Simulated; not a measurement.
# Ga₂O₃: reflectivity and absorption

Ga₂O₃ in the monoclinic space group C2/m, a = 12.214 Å, b = 3.037 Å, c = 5.798 Å and β = 103.8°. The program computed the response with PBE, from independent transitions between the bands, on a mesh of 8 × 8 × 4 k-points, with Gaussian lines of 0.17 eV full width. The curves follow from the dielectric function for the field along z.

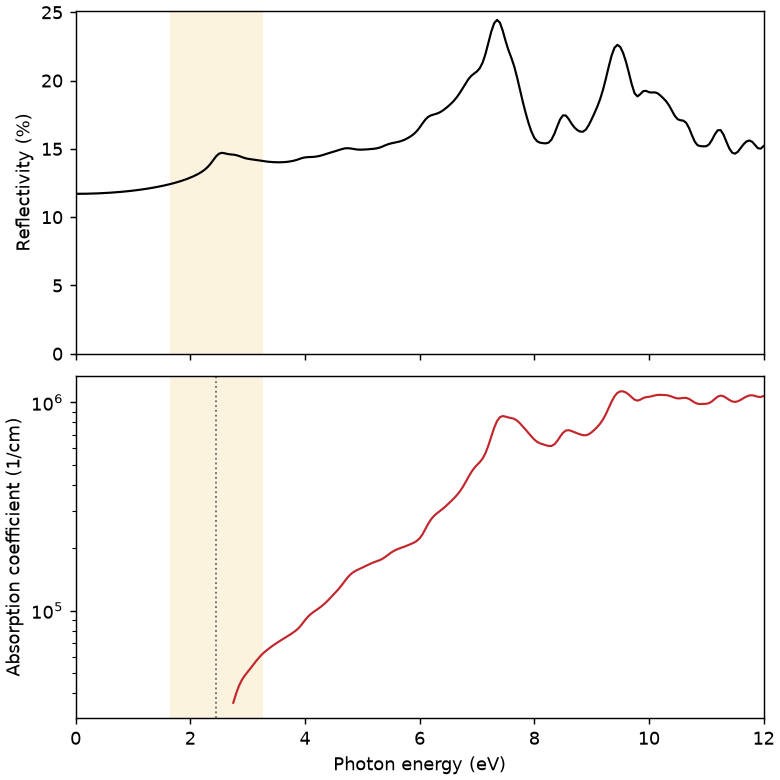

At normal incidence a surface in air reflects 12.9 % of light of 2.0 eV. In the range shown reflectivity peaks at 7.3 eV with 24 %. The dotted line marks the smallest vertical gap on the mesh, 2.46 eV. The absorption curve is drawn from 2.7 eV on, since nearer the gap the width of the lines shapes it. At 3.5 eV the coefficient is 70000 per cm, so the intensity falls to 1/e within 144 nm. Visible light is shaded.

Weak waves in the curves can still stem from the k-mesh. Excitons are missing, so measured absorption is stronger near its onset. Local fields are left out too. The gap of PBE is as a rule too small: direct transitions that show just above it here may need more energy in the real crystal.

The run (SCF and optical response, PBE, Ga2O3, 10 atoms, k-mesh 8×8×4, cutoff 420 eV, dense mesh 8×8×4) took 1.7 min on 4 threads of Intel Xeon Platinum 8259CL at 2.50GHz (Skylake/Cascade Lake), shared host.
